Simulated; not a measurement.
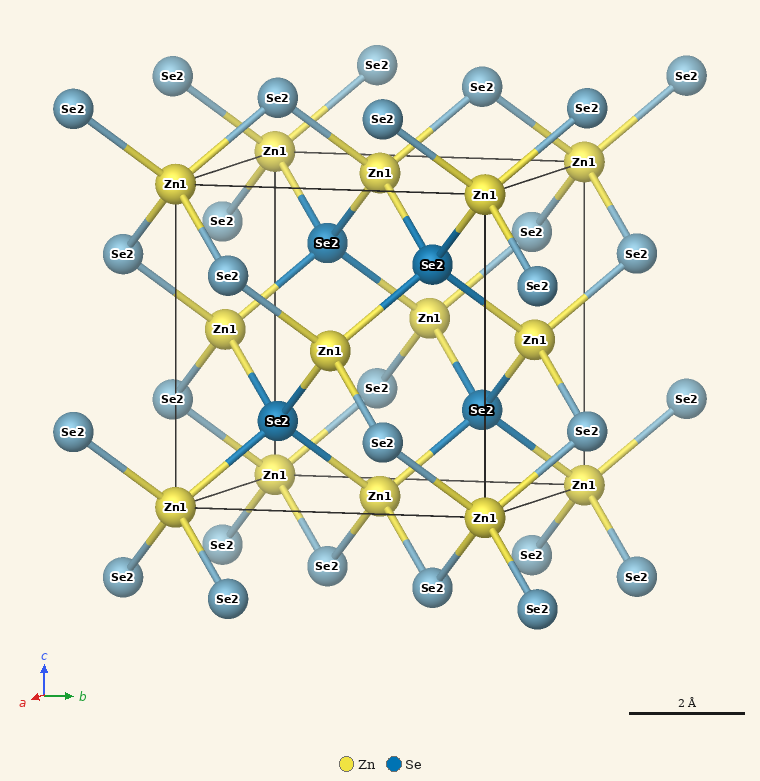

The input geometry (ball-and-stick view of the cell 4 times as large as that of the calculation, set on its symmetry axes, seen slightly off an axis; neighbours outside the cell are drawn fainter; atoms are numbered from 1 in the order of the input). An atom can appear more than once, as a periodic image. Near neighbours in the periodic cell (some may lie outside the picture): Zn has 4 Se at 2.45 Å; Se has 4 Zn at 2.45 Å.

## Single-point calculation of ZnSe

System: ZnSe (F-43m, 2 atoms in the cell).
Method: DFT, PBEsol, plane waves, PAW, no spin polarisation.

The structure derives from an entry of the Crystallography Open Database. Some settings of this run were made unusual or wrong on purpose. The geometry comes from this level: r2SCAN. Figures and captions count atoms from 1; the log counts them from 0 in places.

The input:
```yaml
crystal:
  lattice:
    - [0.0, 2.8324246719, 2.8324246719]
    - [2.8324246719, 0.0, 2.8324246719]
    - [2.8324246719, 2.8324246719, 0.0]
  atoms:
    - { symbol: Zn, position: [0.0, 0.0, 0.0] }
    - { symbol: Se, position: [0.25, 0.25, 0.25] }
kpoints:
  mp_grid: { grid: [6, 6, 6] }
hamiltonian:
  xc: pbesol
scf:
  occupations: { method: fixed }
output:
  optics:
    e_range: [0.5, 6]
    de: 0.2
    sigma: 5
    scissors: 1.0
    scheme: fermi_dirac
    bands: { spectra_wanted_up_to: 6 }
```

Command:
```bash
dft run input.yaml --threads 4 --pin off --max-ram 3686MiB --backend cpu --events-out ev --progress --plain --runs-dir out
```

The program's output:
```
Engine: dft, aarch64-unknown-linux-gnu
Pseudopotentials: kind: paw
Pseudopotential: Zn, paw, valence charge 12, recommended cutoff 420 eV (normal), Zn.paw
Pseudopotential: Se, paw, valence charge 16, recommended cutoff 420 eV (normal), Se.paw
Functional definition: PBEsol
  exchange = pbesol_x
  correlation = pbesol_c
Crystal: 2 atoms, lattice volume = 45.447 Å³
Basis set: ecut = 420 eV, 893 PW (Γ)
Bands: 18, of which v1, the nominal top of the filled ones, is band 14 counted from 1 (13 counted from 0)
Symmetry: 24 space group operations
Space group: F-43m (ITA 216), of the structure as read, at distance tolerance 3.6e-5 Å
k-points: 16 of 216 (time reversal used)
Non-local potential: Zn, projectors of the file, l = 0: 2, l = 1: 2, l = 2: 3, l = 3: 1
Non-local potential: Se, projectors of the file, l = 0: 2, l = 1: 2, l = 2: 3, l = 3: 1
PAW form: soft (Blöchl's): semilocal exchange-correlation on the pseudo side does not see the compensation charge
PAW frozen core: Zn, regenerated for the run's functional, and the local potential with it (the file was generated under x = pbe(κ = 0.804, μ = 0.2195149727645171), c = pbe(β = 0.06672455060314922))
PAW frozen core: Se, regenerated for the run's functional, and the local potential with it (the file was generated under x = pbe(κ = 0.804, μ = 0.2195149727645171), c = pbe(β = 0.06672455060314922))
PAW one-centre angular grid: Zn, 590 points (default); XC on 64 Gauss nodes
PAW one-centre angular grid: Se, 590 points (default); XC on 64 Gauss nodes
Initial density: superposition of atomic densities (neutral atoms: chi_scale 0, normalization atom), corrected by the library's trained network
Initial wavefunctions: pseudopotential atomic-orbital guess
Functional: x = pbesol(κ = 0.804, μ = 0.12345679012345678), c = pbesol(β = 0.046)
SCF iter   1: F=—  HF=-8706.448565 eV  |F-HF|=—  |Δ(HF+E_count)|=         —  Δρ=3.73e-3  dr2=6.14e-3  ethr=1.77e-3  ⟨swp⟩=5.0  Hψ=1315  notcnv=0  defer=28
preconditioner: auto → none  [insulator: Δε(μ)=1.143 eV  Ē_g=11.820 eV  n_scr=14 (ndim 8)  ℏωp=23.4 eV  f_vac=0.121  ε∞_Penn≈4.9]
SCF iter   2: F=—  HF=-8706.446400 eV  |F-HF|=—  |Δ(HF+E_count)|=   2.17e-3  Δρ=9.65e-4  dr2=2.55e-4  ethr=2.19e-5  ⟨swp⟩=2.0  Hψ=588  notcnv=0  defer=28
SCF iter   3: F=—  HF=-8706.446353 eV  |F-HF|=—  |Δ(HF+E_count)|=   4.74e-5  Δρ=7.63e-4  dr2=1.52e-4  ethr=9.10e-7  ⟨swp⟩=2.0  Hψ=452  notcnv=0  defer=28
SCF iter   4: F=—  HF=-8706.446336 eV  |F-HF|=—  |Δ(HF+E_count)|=   1.70e-5  Δρ=2.65e-4  dr2=2.07e-5  ethr=5.44e-7  ⟨swp⟩=2.0  Hψ=377  notcnv=0  defer=1
SCF iter   5: F=—  HF=-8706.446341 eV  |F-HF|=—  |Δ(HF+E_count)|=   5.84e-6  Δρ=6.59e-5  dr2=1.27e-6  ethr=7.39e-8  ⟨swp⟩=2.4  Hψ=380  notcnv=0
SCF iter   6: F=—  HF=-8706.446342 eV  |F-HF|=—  |Δ(HF+E_count)|=   9.40e-7  Δρ=8.96e-6  dr2=2.56e-8  ethr=4.54e-9  ⟨swp⟩=2.3  Hψ=451  notcnv=0
SCF iter   7: F=—  HF=-8706.446342 eV  |F-HF|=—  |Δ(HF+E_count)|=   2.76e-8  Δρ=9.44e-7  dr2=4.76e-10  ethr=9.13e-11  ⟨swp⟩=2.1  Hψ=510  notcnv=0
SCF iter   8: F=-8706.446342 eV  HF=-8706.446342 eV  |F-HF|=1.82e-12  |Δ(HF+E_count)|=  9.06e-10  Δρ=1.63e-7  dr2=5.78e-12  ethr=1.00e-12  ⟨swp⟩=3.8  Hψ=1145  notcnv=0
SCF 1 converged in 8 iterations: F = -8706.446342 eV  dr2 = 5.78e-12
  greatest PAW one-centre occupation: 1.000 electrons in one spin orbital (limit 2), on the Se atom at site 1 (counted from 0), in its partial waves of l = 2
NSCF: frozen V_eff on 16 k-points
Optics k sum: 0 of 16 k-points
Optics k sum: 1 of 16 k-points
Optics k sum: 2 of 16 k-points
Optics k sum: 3 of 16 k-points
Optics k sum: 4 of 16 k-points
Optics k sum: 5 of 16 k-points
Optics k sum: 6 of 16 k-points
Optics k sum: 7 of 16 k-points
Optics k sum: 8 of 16 k-points
Optics k sum: 9 of 16 k-points
Optics k sum: 10 of 16 k-points
Optics k sum: 11 of 16 k-points
Optics k sum: 12 of 16 k-points
Optics k sum: 13 of 16 k-points
Optics k sum: 14 of 16 k-points
Optics k sum: 15 of 16 k-points
Optics k sum: 16 of 16 k-points
Optics k sum: 0 of 16 k-points
Optics k sum: 1 of 16 k-points
Optics k sum: 2 of 16 k-points
Optics k sum: 3 of 16 k-points
Optics k sum: 4 of 16 k-points
Optics k sum: 5 of 16 k-points
Optics k sum: 6 of 16 k-points
Optics k sum: 7 of 16 k-points
Optics k sum: 8 of 16 k-points
Optics k sum: 9 of 16 k-points
Optics k sum: 10 of 16 k-points
Optics k sum: 11 of 16 k-points
Optics k sum: 12 of 16 k-points
Optics k sum: 13 of 16 k-points
Optics k sum: 14 of 16 k-points
Optics k sum: 15 of 16 k-points
Optics k sum: 16 of 16 k-points
NSCF: frozen V_eff on 1 k-points
NSCF: frozen V_eff on 1 k-points
output.optics: what the bands over the 65 summed would add to eps1, eps2 and the energy-loss function is held between a lower and an upper bound (2 Lanczos steps). eps1, eps2 and their loss function (loss_summed_bands) are given on every row as the summed bands alone make them. Along an axis, on a row where the two bounds hold the loss function to about 1 % of the greater of itself and 0.5 % of |1/eps|, its cell (loss_completed) is given, with the completed eps1 and eps2 that it is formed of (a cell that is left empty reads nan in the table and null in the record). The two bounds hold it so along every axis on all 28 rows up to 6.000 eV. The run works to bound the rows up to 6.000 eV and no higher ones: a peak of the loss function over that energy may be left empty with no warning. To have the run work for it, set output.optics.bands.spectra_wanted_up_to to a higher energy. perfect_screening_sum, loss_f_sum_n_eff and, beside carriers, perfect_screening_limit are those of loss_summed_bands: over the bounded function the two sums would run over rows that are not all bounded, and lack what the bands left out lay past the top of the energy grid. Bounded is said of the bands left out alone, which are those that the basis at basis.ecutwfc holds: it says nothing of that cutoff, of the k-point mesh, of what the sum inside its cells errs by (eps2_relative_error), of the factors of all_electron_strengths, nor of how far the SCF is converged. The bands left out are taken at the k-points, and what their mean over the points' cells stands off that by is in neither bound: the run's estimate of it, which the test of a row counts in, is 0.00 % of |eps| at the most among the values given; where the mean stood off by over 0.5 % the points' spread read 0.1 to 3 times that
SCF converged after 8 iterations
Free energy (F): -8706.446342 eV
Harris-Foulkes:  -8706.446342 eV  (|F-HF|=1.82e-12)
Internal energy: -8706.446342 eV  (E = F + TS)
E sigma→0 (E₀):  -8706.446342 eV
Fermi energy:    6.670647 eV
--- Per-component energies (eV) ---
  E_band       = -385.552370
  E_kinetic    = 250.040217
  E_local      = -4392.615891  (includes V_loc(G=0)·N_el)
  E_nonlocal   = 22.780373
  E_hartree    = 2031.695370
  E_xc         = -238.910863
  E_vxc        = -150.496587  (∫ρ·V_xc dr)
  E_paw        = -3658.976419  (= ΣΔE_a)
  E_vpaw       = -178.650229  (= ΣTr[D̂ρ^β])
  E_aug_tail   = -0.000893  (compensation charges beyond the density's cutoff)
  E_ewald      = -2722.264042
  E_core_change = 1.805805  (= ΣΔE_core)
  E_smearing   = -0.000000  (= −TS)
  E_closure    = -0.000000  (closes the sum)
  Σ components = -8706.446342   (vs F -8706.446342, Δ=0.00e0)
--- Band table (eV; the first three rows and the last of 16) ---
  k-point 0: bands = ["-40.2394", "-40.2394", "-40.2394", "-40.2348", "-40.2348", "-6.6261", "0.1059", "0.1059", "0.1059", "0.4784", "0.4784", "6.6706", "6.6706", "6.6706", "7.8419", "12.4127", "12.4127", "12.4127"]
  k-point 1: bands = ["-40.2394", "-40.2393", "-40.2393", "-40.2348", "-40.2348", "-6.4498", "0.1203", "0.1326", "0.1326", "0.4765", "0.4765", "4.7289", "6.4147", "6.4147", "9.1335", "12.4543", "12.8176", "12.8176"]
  k-point 2: bands = ["-40.2393", "-40.2392", "-40.2392", "-40.2348", "-40.2348", "-6.0535", "0.1775", "0.1775", "0.2710", "0.4847", "0.4847", "2.5683", "5.9829", "5.9829", "9.2586", "13.0836", "13.0836", "14.1183"]
  k-point 15: bands = ["-40.2394", "-40.2391", "-40.2390", "-40.2349", "-40.2347", "-5.5518", "0.1999", "0.3235", "0.3962", "0.4924", "0.7502", "1.9263", "4.0089", "4.0763", "11.0139", "11.4222", "14.8452", "15.1726"]
```

What the run reported:

```csv
quantity,value
outcome,converged
space group (tolerance 0.01 Å),F-43m (216)
electrons treated,28
free energy,−8706.4463 eV
Fermi energy,6.671 eV
gap on the k-point mesh,1.17 eV
hardware,"4 threads of Arm Neoverse V2, 24 GiB of memory available, shared host"
wall time,6.5 s (CPU time 23 s)
peak memory,0.51 GiB
```

Some settings of this run were drawn to be unusual or wrong. It converged; results that depend on the unusual settings are not reference values.
